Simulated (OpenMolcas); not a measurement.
# CO2 (carbon dioxide), step by step

Aim: the energy (singlet CO2, HF/STO-3G), then the energy (singlet CO2, FCI/STO-3G), then the vertical excitations (singlet CO2, FCI/STO-3G), then the energy (doublet [CO2]+, FCI/STO-3G), then a single-point energy (triplet CO2, FCI/STO-3G), then the excited states (singlet CO2, CIS(16,12)/STO-3G) of CO2. 

The results are computed with OpenMolcas 26.06.

**Measured values to compare with.**

NIST CCCBDB quotes, for the gas: vertical ionisation energy 13.78 eV.

The runs below are set against these values where they give the same quantity.

## (1) Starting point

CO2 has 3 atoms, charge 0, and is taken as a singlet. SMILES: `O=C=O`. Geometry: relaxed at PBE0-D4/def2-TZVP.

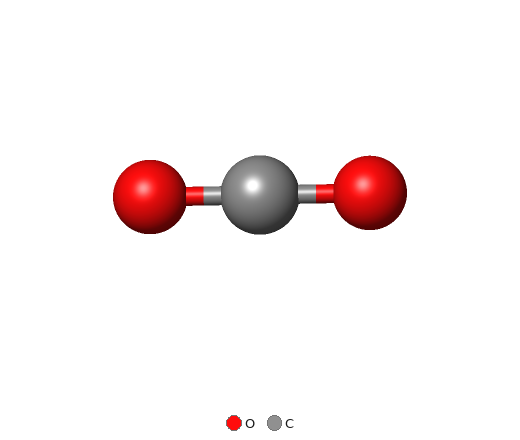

The structure, seen from a chosen angle (oxygen red, carbon grey).

## (2) A single-point energy at HF/STO-3G (run 1)

Input file struct.xyz:

```xyz
3

O      0.371620    -1.091900     0.088230
C      0.000120     0.000050     0.000070
O     -0.371750     1.091850    -0.088290
```

Input file step1.input:

```
&GATEWAY
COORD=struct.xyz
BASIS=STO-3G
GROUP=NoSym
&SEWARD
&SCF
PRORBITALS=1
```

Launch:

```bash
export MOLCAS_MEM=1860
pymolcas step1.input > step1.log
```

The program printed, cut to the lines that bear on the results:

```text
--- Start Module: gateway ---
[...]
--- Stop Module: gateway /rc=_RC_ALL_IS_WELL_ ---
--- Start Module: seward ---
[...]
      Basis functions           15
--- Stop Module: seward /rc=_RC_ALL_IS_WELL_ ---
--- Start Module: scf ---
[...]
       Convergence after   9 Iterations
[...]
::    Total SCF energy                               -185.0637601651
[...]
      Total spin, S                                     0.0000000000
[...]
      Total electronic charge=   22.000000
      Total            charge=   -0.000000
[...]
      Dipole Moment (debye):
      Origin of the operator (angstrom)=   -0.0000   -0.0000   -0.0000
                   X=  5.1130E-04               Y=  2.2896E-04               Z=  2.7834E-04           Total=  6.2556E-04
      Quadrupole Moment (debye*angstrom):
[...]
--- Stop Module: scf /rc=_RC_ALL_IS_WELL_ ---
[...]
```

Run time: 0.96 s. Hardware: 1 thread of Intel Xeon 6975P-C (Granite Rapids), shared host; peak memory 0.37 GiB.

## (3) A single-point energy at FCI/STO-3G (run 2)

struct.xyz is that of step 2.

Input file step2.inp:

```
&GATEWAY
  Coord = struct.xyz
  Basis = STO-3G
  Group = NoSym

&SEWARD

&RASSCF
  FileOrb = $CurrDir/step1.ScfOrb
  Spin = 1
  Nactel = 16 0 0
  Inactive = 3
  Ras2 = 12
  CIRoot = 3 3 1
  OrbListing = Nothing
  OrbAppear = Compact
  CIOnly
```

Launch:

```bash
export MOLCAS_MEM=1860
pymolcas step2.inp > step2.log
```

The program printed, cut to the lines that bear on the results:

```text
[...]
      Basis functions           15
[...]
      Number of active orbitals                 12
[...]
      Spin quantum number                      0.0
[...]
      Active orbitals                           12
[...]
      Number of CSFs                         70785
[...]
      Number of root(s) required                 3
[...]
      Natural orbitals and occupation numbers for root  1
      sym 1:   1.997662   1.998050   1.980161   1.971103   1.971103   1.972125   1.932564   1.932564   0.096854   0.096854
               0.038841   0.012118
      Natural orbitals and occupation numbers for root  2
      sym 1:   1.998378   1.998604   1.976852   1.938923   1.938925   1.977607   1.497583   1.497605   0.562597   0.562576
               0.039730   0.010620
      Natural orbitals and occupation numbers for root  3
      sym 1:   1.996532   1.996505   1.976963   1.935743   1.935740   1.978064   1.499043   1.499021   0.567048   0.567069
               0.037637   0.010635
[...]
::    RASSCF root number  1 Total energy:   -185.27356754
::    RASSCF root number  2 Total energy:   -184.96910582
::    RASSCF root number  3 Total energy:   -184.96585149
[...]
      Total electronic charge=   22.000000
      Total            charge=   -0.000000
[...]
```

It took 19 s on 1 thread of Intel Xeon 6975P-C (Granite Rapids), shared host; peak memory 0.37 GiB.

The roots found:

```csv
excited state,energy (eV)
1,8.285
2,8.373
```

## (4) The vertical excitations at FCI/STO-3G (run 3)

struct.xyz is that of step 3.

Input file step3.input:

```
>>> EXPORT MOLCAS_PRINT=2

&GATEWAY
  Coord=struct.xyz
  Basis=STO-3G
  Group=NoSym

&SEWARD

&RASSCF
  FileOrb=$CurrDir/step1.ScfOrb
  Spin=1
  Nactel=16 0 0
  Inactive=3
  Ras2=12
  CIRoot=6 6 1
  OrbListing=Nothing
  OrbAppear=Compact
  CIOnly

&RASSI
  NrOfJobIphs=1 all
```

Launch:

```bash
export MOLCAS_MEM=1860
pymolcas step3.input > step3.log
```

The program printed:

```text
--- Start Module: gateway ---

                                              &GATEWAY

                       available to each process: 1.9 GB of memory, 1 thread

++    Symmetry information:
      ---------------------

                    Character Table for C1

                             E
                    a        1  x, y, xy, Rz, z, xz, Ry, yz, Rx, I
--

++    Basis set information:
      ----------------------

      Basis set label: O.STO-3G.........

      Electronic valence basis set:
      ------------------
      Associated Effective Charge   8.000000 au
      Associated Actual Charge      8.000000 au
      Nuclear Model: Point charge

      Shell  nPrim  nBasis  Cartesian Spherical Contaminant
         s       6       2        X
         p       3       1        X

      Basis set label: C.STO-3G.........

      Electronic valence basis set:
      ------------------
      Associated Effective Charge   6.000000 au
      Associated Actual Charge      6.000000 au
      Nuclear Model: Point charge

      Shell  nPrim  nBasis  Cartesian Spherical Contaminant
         s       6       2        X
         p       3       1        X

      Basis set label: O.STO-3G.........

      Electronic valence basis set:
      ------------------
      Associated Effective Charge   8.000000 au
      Associated Actual Charge      8.000000 au
      Nuclear Model: Point charge

      Shell  nPrim  nBasis  Cartesian Spherical Contaminant
         s       6       2        X
         p       3       1        X
--

++    Molecular structure info:
      -------------------------

                    ************************************************
                    **** Cartesian Coordinates / bohr, angstrom ****
                    ************************************************

     Center  Label                x              y              z                     x              y              z
        1      O1               0.702260      -2.063392       0.166731              0.371620      -1.091900       0.088230
        2      C2               0.000227       0.000094       0.000132              0.000120       0.000050       0.000070
        3      O3              -0.702506       2.063297      -0.166844             -0.371750       1.091850      -0.088290

                    ***************************************
                    *    InterNuclear Distances / bohr    *
                    ***************************************

               1 O1            2 C2            3 O3
    1 O1       0.000000
    2 C2       2.185997        0.000000
    3 O3       4.371979        2.185983        0.000000

                    *******************************************
                    *    InterNuclear Distances / angstrom    *
                    *******************************************

               1 O1            2 C2            3 O3
    1 O1       0.000000
    2 C2       1.156780        0.000000
    3 O3       2.313552        1.156772        0.000000

                    **************************************
                    *    Valence Bond Angles / degree    *
                    **************************************
                          Atom centers                 Phi
                      1 O1       2 C2       3 O3       179.98
--

            Nuclear Potential Energy             58.55471184 au

--- Stop Module: gateway /rc=_RC_ALL_IS_WELL_ ---

--- Start Module: seward ---

                                              &SEWARD

                       available to each process: 1.9 GB of memory, 1 thread

               SEWARD will generate:
                  Multipole Moment integrals up to order  2
                  Kinetic Energy integrals
                  Nuclear Attraction integrals (point charge)
                  One-Electron Hamiltonian integrals
                  Velocity integrals
                  Orbital angular momentum around ( -0.0000  -0.0000  -0.0000 )
                  Velocity quadrupole around ( -0.0000  -0.0000  -0.0000 )
                  Two-Electron Repulsion integrals

                   Integrals are discarded if absolute value <: 1.00E-14
                   Integral cutoff threshold is set to       <: 1.00E-16

            Nuclear Potential Energy             58.55471184 au

      Basis set specifications :
      Symmetry species         a
      Basis functions           15

--- Stop Module: seward /rc=_RC_ALL_IS_WELL_ ---

--- Start Module: rasscf ---

                                              &RASSCF

                       available to each process: 1.9 GB of memory, 1 thread

      Header of the ONEINT file:
      --------------------------

      OrdInt status: non-squared

      Cartesian coordinates in angstrom:
      -----------------------------------------------------
      No.  Label        X            Y            Z
      -----------------------------------------------------
       1   O1         0.37162000  -1.09190000   0.08823000
       2   C2         0.00012000   0.00005000   0.00007000
       3   O3        -0.37175000   1.09185000  -0.08829000
      -----------------------------------------------------
      Nuclear repulsion energy =   58.55471184

++    Wave function specifications:
      -----------------------------

[... 36 lines left out ...]
      weights                                0.167 0.167 0.167 0.167 0.167 0.167
[... 39 lines left out ...]
      Note: transformation to natural orbitals
[... 2 lines left out ...]
      printout of CI-coefficients larger than  0.05 for root  1
      energy=    -185.273568
      conf/sym  111111111111     Coeff  Weight
[... 6 lines left out ...]
      printout of CI-coefficients larger than  0.05 for root  2
      energy=    -184.969106
      conf/sym  111111111111     Coeff  Weight
[... 6 lines left out ...]
      printout of CI-coefficients larger than  0.05 for root  3
      energy=    -184.965851
      conf/sym  111111111111     Coeff  Weight
[... 6 lines left out ...]
      printout of CI-coefficients larger than  0.05 for root  4
      energy=    -184.965851
      conf/sym  111111111111     Coeff  Weight
[... 6 lines left out ...]
      printout of CI-coefficients larger than  0.05 for root  5
      energy=    -184.770266
      conf/sym  111111111111     Coeff  Weight
[... 6 lines left out ...]
      printout of CI-coefficients larger than  0.05 for root  6
      energy=    -184.766608
      conf/sym  111111111111     Coeff  Weight
[... 6 lines left out ...]
      Natural orbitals and occupation numbers for root  1
[... 3 lines left out ...]
      Natural orbitals and occupation numbers for root  2
[... 3 lines left out ...]
      Natural orbitals and occupation numbers for root  3
[... 3 lines left out ...]
      Natural orbitals and occupation numbers for root  4
[... 3 lines left out ...]
      Natural orbitals and occupation numbers for root  5
[... 3 lines left out ...]
      Natural orbitals and occupation numbers for root  6
[... 4 lines left out ...]
      *                                                    Final results                                                     *
[... 2 lines left out ...]
++    Final optimization conditions:
[... 3 lines left out ...]
      RASSCF energy for state  6                   -184.76660782
[... 9 lines left out ...]
      Final state energy(ies):
[... 2 lines left out ...]
::    RASSCF root number  1 Total energy:   -185.27356754
::    RASSCF root number  2 Total energy:   -184.96910582
::    RASSCF root number  3 Total energy:   -184.96585149
::    RASSCF root number  4 Total energy:   -184.96585149
::    RASSCF root number  5 Total energy:   -184.77026579
::    RASSCF root number  6 Total energy:   -184.76660782
      Von Neumann Entropy (Root   1) =  0.75244
[... 28 lines left out ...]
      Dipole Moment (debye):
[... 11 lines left out ...]
      Von Neumann Entropy (Root   2) =  1.92851
[... 28 lines left out ...]
      Dipole Moment (debye):
[... 11 lines left out ...]
      Von Neumann Entropy (Root   3) =  1.93122
[... 28 lines left out ...]
      Dipole Moment (debye):
[... 11 lines left out ...]
      Von Neumann Entropy (Root   4) =  1.93122
[... 15 lines left out ...]
      Total electronic charge=   22.000000

      Total            charge=   -0.000000
--

      Expectation values of various properties for root number:  4
      -----------------------------------------------------------

++    Molecular properties:
      ---------------------

      Charge (e):
                      =   -0.0000
      Dipole Moment (debye):
      Origin of the operator (angstrom)=   -0.0000   -0.0000   -0.0000
                   X= -3.4398E-04               Y= -1.4938E-04               Z= -1.8672E-04           Total=  4.1893E-04
      Quadrupole Moment (debye*angstrom):
      Origin of the operator (angstrom)=   -0.0000   -0.0000   -0.0000
                  XX= -1.3429E+01              XY=  9.8966E-01              XZ= -7.9981E-02              YY= -1.5999E+01
                  YZ=  2.3501E-01              ZZ= -1.3111E+01
      In traceless form (debye*angstrom)
                  XX=  1.1262E+00              XY=  1.4845E+00              XZ= -1.1997E-01              YY= -2.7293E+00
                  YZ=  3.5251E-01              ZZ=  1.6031E+00
--

      Von Neumann Entropy (Root   5) =  2.05678

      Mulliken population analysis for root number:  5
      -----------------------------------------------

++    Molecular charges:
      ------------------

      Mulliken charges per centre
      ---------------------------

                O1      C2      O3
      Total    8.1140  5.7719  8.1140

      N-E     -0.1140  0.2281 -0.1140

      Total electronic charge=   22.000000

      Total            charge=   -0.000000
--

      Expectation values of various properties for root number:  5
      -----------------------------------------------------------

++    Molecular properties:
      ---------------------

      Charge (e):
                      =   -0.0000
      Dipole Moment (debye):
      Origin of the operator (angstrom)=   -0.0000   -0.0000   -0.0000
                   X= -3.3931E-04               Y= -9.8352E-05               Z= -1.7986E-04           Total=  3.9642E-04
      Quadrupole Moment (debye*angstrom):
      Origin of the operator (angstrom)=   -0.0000   -0.0000   -0.0000
                  XX= -1.3395E+01              XY=  1.1957E+00              XZ= -9.6664E-02              YY= -1.6500E+01
                  YZ=  2.8392E-01              ZZ= -1.3010E+01
      In traceless form (debye*angstrom)
                  XX=  1.3607E+00              XY=  1.7935E+00              XZ= -1.4500E-01              YY= -3.2975E+00
                  YZ=  4.2589E-01              ZZ=  1.9368E+00
--

      Von Neumann Entropy (Root   6) =  2.09111

      Mulliken population analysis for root number:  6
      -----------------------------------------------

++    Molecular charges:
      ------------------

      Mulliken charges per centre
      ---------------------------

                O1      C2      O3
      Total    8.1083  5.7833  8.1083

      N-E     -0.1083  0.2167 -0.1083

      Total electronic charge=   22.000000

      Total            charge=   -0.000000
--

      Expectation values of various properties for root number:  6
      -----------------------------------------------------------

++    Molecular properties:
      ---------------------

      Charge (e):
                      =   -0.0000
      Dipole Moment (debye):
      Origin of the operator (angstrom)=   -0.0000   -0.0000   -0.0000
                   X= -3.0288E-04               Y= -8.7650E-05               Z= -1.6053E-04           Total=  3.5383E-04
      Quadrupole Moment (debye*angstrom):
      Origin of the operator (angstrom)=   -0.0000   -0.0000   -0.0000
                  XX= -1.3390E+01              XY=  1.1713E+00              XZ= -9.4665E-02              YY= -1.6432E+01
                  YZ=  2.7813E-01              ZZ= -1.3014E+01
      In traceless form (debye*angstrom)
                  XX=  1.3329E+00              XY=  1.7569E+00              XZ= -1.4200E-01              YY= -3.2301E+00
                  YZ=  4.1719E-01              ZZ=  1.8972E+00
--

      Average orbitals are written to the RASORB file
      Natural orbitals for root   1 are written to the RASORB.1 file
      Natural orbitals for root   2 are written to the RASORB.2 file
      Natural orbitals for root   3 are written to the RASORB.3 file
      Natural orbitals for root   4 are written to the RASORB.4 file
      Natural orbitals for root   5 are written to the RASORB.5 file
      Natural orbitals for root   6 are written to the RASORB.6 file
      Spin density orbitals for root   1 are written to the SPDORB.1 file
      Spin density orbitals for root   2 are written to the SPDORB.2 file
      Spin density orbitals for root   3 are written to the SPDORB.3 file
      Spin density orbitals for root   4 are written to the SPDORB.4 file
      Spin density orbitals for root   5 are written to the SPDORB.5 file
      Spin density orbitals for root   6 are written to the SPDORB.6 file

--- Stop Module: rasscf /rc=_RC_ALL_IS_WELL_ ---
           step3.RasOrb.1 step3.RasOrb.2 step3.RasOrb.3 step3.RasOrb.4 step3.RasOrb.5 step3.RasOrb.6 step3.rasscf.h5 step3.SpdOrb.1 step3.SpdOrb.2 step3.SpdOrb.3 step3.SpdOrb.4
           step3.SpdOrb.5 step3.SpdOrb.6 xmldump
--- Module rasscf spent 45 seconds ---

--- Start Module: rassi ---

                                               &RASSI

                       available to each process: 1.9 GB of memory, 1 thread

      ********************************************************************************
      *                             General data section                             *
      ********************************************************************************

   Specific data for JOBIPH file JOBIPH
   -------------------------------------

   Header from SEWARD:

   CASSCF title (first line only):
       (No title given)

  STATE IRREP:                1
  SPIN MULTIPLICITY:          1
  ACTIVE ELECTRONS:          16
  MAX RAS1 HOLES:             0
  MAX RAS3 ELECTRONS:         0
  NR OF CONFIG:           70785

   The following data are common to all the states:
   ------------------------------------------------
   (note: frozen counts as inactive, deleted as secondary)

      Nr of irreps: 1

                 Total     No./Irrep
      Irrep                  1
                             a

      INACTIVE       3       3
      ACTIVE        12      12
      SECONDARY      0       0
      BASIS         15      15

      RAS1           0       0
      RAS2          12      12
      RAS3           0       0

        MATRIX ELEMENTS WILL BE COMPUTED FOR THE FOLLOWING ONE-ELECTRON OPERATORS, UNLESS ZERO BY SYMMETRY.
   (Herm=Hermitian, Anti=Antihermitian, Sing=Singlet operator, Trip=Triplet operator)
     MLTPL  0   1 (HERMSING)     MLTPL  1   1 (HERMSING)     MLTPL  1   2 (HERMSING)
     MLTPL  1   3 (HERMSING)     MLTPL  2   1 (HERMSING)     MLTPL  2   2 (HERMSING)
     MLTPL  2   3 (HERMSING)     MLTPL  2   4 (HERMSING)     MLTPL  2   5 (HERMSING)
     MLTPL  2   6 (HERMSING)     VELOCITY   1 (ANTISING)     VELOCITY   2 (ANTISING)
     VELOCITY   3 (ANTISING)     ANGMOM     1 (ANTISING)     ANGMOM     2 (ANTISING)
     ANGMOM     3 (ANTISING)     MLTPV  2   1 (ANTISING)     MLTPV  2   2 (ANTISING)
     MLTPV  2   3 (ANTISING)     MLTPV  2   4 (ANTISING)     MLTPV  2   5 (ANTISING)
     MLTPV  2   6 (ANTISING)

       EIGENSTATES OF A SPIN-FREE HAMILTONIAN WILL BE COMPUTED BASED ON:

  A Hamiltonian matrix computed by RASSI.

  Nr of states:                    6

   State:        1   2   3   4   5   6
  JobIph:        1   1   1   1   1   1
 Root nr:        1   2   3   4   5   6
```

Run time: 5.6 min. Hardware: 1 thread of Intel Xeon 6975P-C (Granite Rapids), shared host.

The run was cut off at its time limit.

## (5) The doublet cation: a single-point energy at FCI/STO-3G (run 4)

struct.xyz is that of step 4.

Input file step4.inp:

```
&gateway
 coord=struct.xyz
 basis=STO-3G
 group=NoSym

&seward

&rasscf
 fileorb=$CurrDir/step1.ScfOrb
 spin=2
 nactel=15 0 0
 inactive=3
 ras2=12
 ciroot=3 3 1
 orblisting=Nothing
 orbappear=Compact
 cionly
```

Launch:

```bash
export MOLCAS_MEM=1860
pymolcas step4.inp > step4.log
```

The program printed, cut to the lines that bear on the results:

```text
[...]
      Basis functions           15
[...]
      Number of active orbitals                 12
[...]
      Spin quantum number                      0.5
[...]
      Active orbitals                           12
[...]
      Number of CSFs                        188760
[...]
      Number of root(s) required                 3
[...]
      Natural orbitals and occupation numbers for root  1
      sym 1:   1.995899   1.996154   1.978169   1.969688   1.904435   1.973617   1.943280   1.015797   0.085753   0.086886
               0.037890   0.012432
      Natural orbitals and occupation numbers for root  2
      sym 1:   1.995899   1.996154   1.978169   1.904435   1.969688   1.973617   1.015797   1.943280   0.086886   0.085753
               0.037890   0.012432
      Natural orbitals and occupation numbers for root  3
      sym 1:   1.996312   1.996973   1.976147   1.965044   1.179484   1.972272   1.880743   1.616789   0.210773   0.152244
               0.040776   0.012442
[...]
::    RASSCF root number  1 Total energy:   -184.91240965
::    RASSCF root number  2 Total energy:   -184.91240965
::    RASSCF root number  3 Total energy:   -184.73100110
[...]
      Total electronic charge=   21.000000
      Total            charge=    1.000000
[...]
```

Wall time 45 s (1 thread of Intel Xeon 6975P-C (Granite Rapids), shared host); peak memory 0.37 GiB.

(Part 1 of 2 ends here.)
